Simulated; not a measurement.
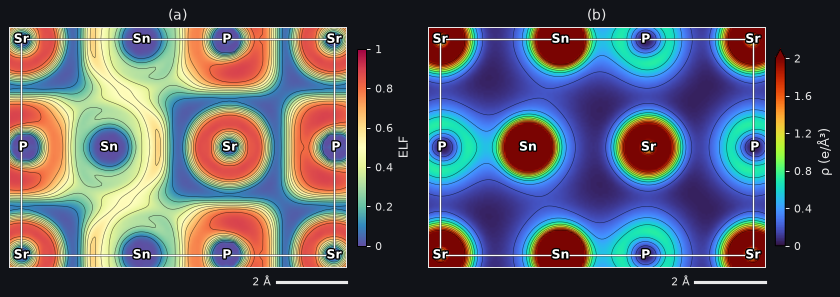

Figure. SrSnP. (a) ELF; (b) valence pseudo-density on the (110) plane of the conventional cell.

Space group P4/nmm; a structure from a database of computed crystals, not necessarily the ambient phase.

All numbers below come from an electronic-structure code, DFT r2SCAN, scalar-relativistic, plane waves, PAW.

Core electrons are frozen (PAW), and the valence fields are smoothed inside the atomic spheres.

Input file:

```
crystal:
  lattice:
    - [4.38118796, 0.0, 0.0]
    - [0.0, 4.38118796, 0.0]
    - [0.0, 0.0, 8.9822438]
  atoms:
    - { symbol: Sr, position: [0.0, 0.5, 0.66746461] }
    - { symbol: Sr, position: [0.5, 0.0, 0.33253539] }
    - { symbol: Sn, position: [0.5, 0.0, 0.94736924] }
    - { symbol: Sn, position: [0.0, 0.5, 0.05263076] }
    - { symbol: P, position: [0.0, 0.5, 0.32605664] }
    - { symbol: P, position: [0.5, 0.0, 0.67394336] }
basis:
  ecutwfc: 500
kpoints:
  mp_grid: { grid: [8, 8, 4] }
hamiltonian:
  xc: r2scan
scf:
  occupations: { method: gaussian, width: 0.1 }
output:
  forces: true
  stress: true
  eigenvalues: true
  write_density: true
  write_potential: true
  elf: true
  volumetric_format: npy
relax:
  adjacent_minimum: "off"
  f_tol: 0.01
  max_steps: 40
```

Launched as:

```sh
dft run input.yaml --threads 2 --pin off --max-ram 5120MiB --backend cpu --events-out ev --progress --plain --runs-dir out
```

Below, planes, directions and counts refer to the conventional cell (a = 4.38 Å, b = 4.38 Å, c = 8.98 Å, α = 90.00°, β = 90.00°, γ = 90.00°).

What do the fields say about this system?

The section cuts through Sr, Sn and P sites. Sn–P (2.46 Å): the density is about 0.52 e/Å³ at the midpoint; the ELF peaks at about 0.75 in the valence shell of P, 0.9 Å from its nucleus, and is about 0.60 at the midpoint. Sr–P (3.07 Å): the density is about 0.14 e/Å³ at the midpoint; the ELF peaks at about 0.80 in the valence shell of P, 0.8 Å from its nucleus, and drops to about 0.05 between the two atoms: no shared electron pair shows on this line. Between the atoms the lowest density in this plane is 0.04 e/Å³. The features right at Sr lie inside the PAW spheres, where the map follows smoothed inner orbitals and isn't to be read closely.

Does the calculation make it a metal, or give it a gap?

It is gapless in this calculation (a metal or semimetal).

Timing: a run of the r2SCAN relaxation behind this (6 atoms in its input) took 65 s of wall time on 2 threads of Arm Neoverse V2, with a peak memory of 0.98 GiB. The host was shared, so the time is rough. The program was a development build.
